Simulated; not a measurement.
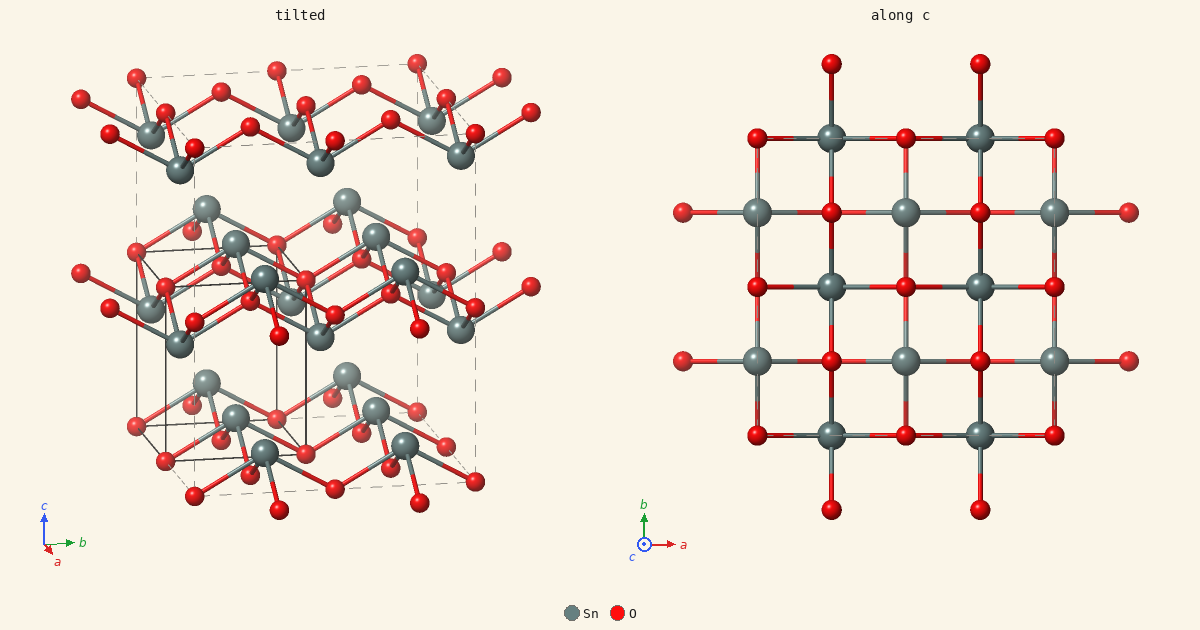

This ball-and-stick model is shown slightly off an axis and along the c axis. A block of 2×2×2 cells is shown, with one simulation cell in solid outline. A few atoms beyond the faces are included.

Input deck:
```yaml
crystal:
  lattice:
    - [3.9063657035, 0.0, 0.0]
    - [0.0, 3.9063657035, 0.0]
    - [0.0, 0.0, 4.9011388447]
  atoms:
    - { symbol: Sn, position: [0.0, 0.5, 0.2276951277] }
    - { symbol: Sn, position: [0.5, 0.0, 0.7723048723] }
    - { symbol: O, position: [0.5, 0.5, 0.0] }
    - { symbol: O, position: [0.0, 0.0, 0.0] }
kpoints:
  mp_grid: { grid: [6, 6, 4] }
hamiltonian:
  xc: r2scan
scf:
  occupations: { method: fixed }
dielectric: {}
```
Run as:
```sh
dft run input.yaml --threads 2 --pin off --max-ram 20275MiB --backend cpu --events-out ev --progress --plain --runs-dir out
```

Theory: DFT, r2SCAN, plane waves, PAW. Numerical settings: 500 eV cutoff, a 6×6×4 k-point grid, no spin polarisation.

### How large a gap does the method give, if there is one?

A semiconductor at this level, with a gap of 0.82 eV, indirect; the smallest direct gap is 2.32 eV.

### What is the clamped-ion dielectric constant?

ε∞ averages 6.7.

The cell started as a structure listed in the Materials Project. The cell was then strained or its atoms displaced on purpose. It was run through an electronic-structure code as a DFT input.

Timing: the run behind this (4 atoms in its input) took 55 s of wall time on 2 threads of AMD EPYC 7R13 (Zen 3), with a peak memory of 1.4 GiB. The host was shared, so the time is rough. The program was a development build.
